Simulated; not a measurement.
# How the lattice of CaIn takes up heat

CaIn, cubic, space group Pm3̄m (No. 221), with a = 3.792 Å. The phonons behind the curve were computed with PBEsol by density-functional perturbation theory on 4 × 4 × 4 wavevectors (a plane-wave cutoff of 420 eV and 12 × 12 × 12 k-points), at the computed lattice constants.

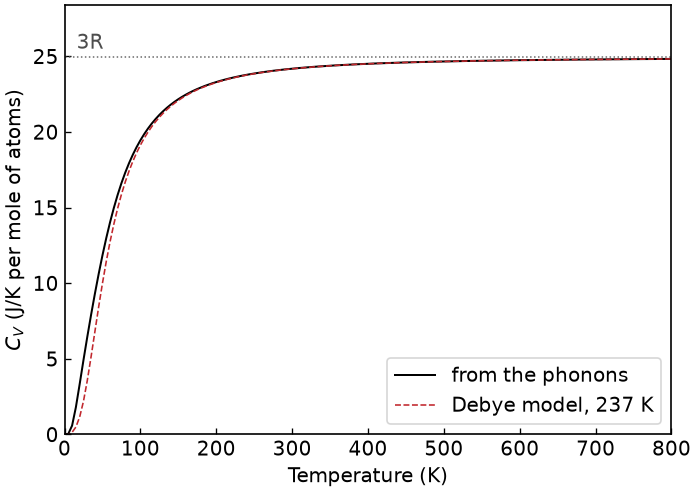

At 300 K the heat capacity is 24.2 J/K per mole of atoms, 97 % of the classical 3R = 24.9. It passes half of the classical value at 53 K. The highest phonon frequency is 195 cm⁻¹, which corresponds to 281 K: far below that temperature the stiffest modes are hardly excited. The dashed line is a Debye model with 237 K, taken from the second moment of the spectrum. It departs most near 30 K, where it is 2.9 J/K lower than the sum over the computed modes. The calculation is harmonic and at constant volume, so a measured heat capacity at constant pressure lies somewhat higher at high temperature.

The run says nothing on whether this crystal structure is the stable one.

The run (DFPT phonons, PBEsol, CaIn, 2 atoms, k-mesh 12×12×12, cutoff 420 eV, q-mesh 4×4×4) took 5 min on 4 threads of Arm Neoverse V2, shared host.
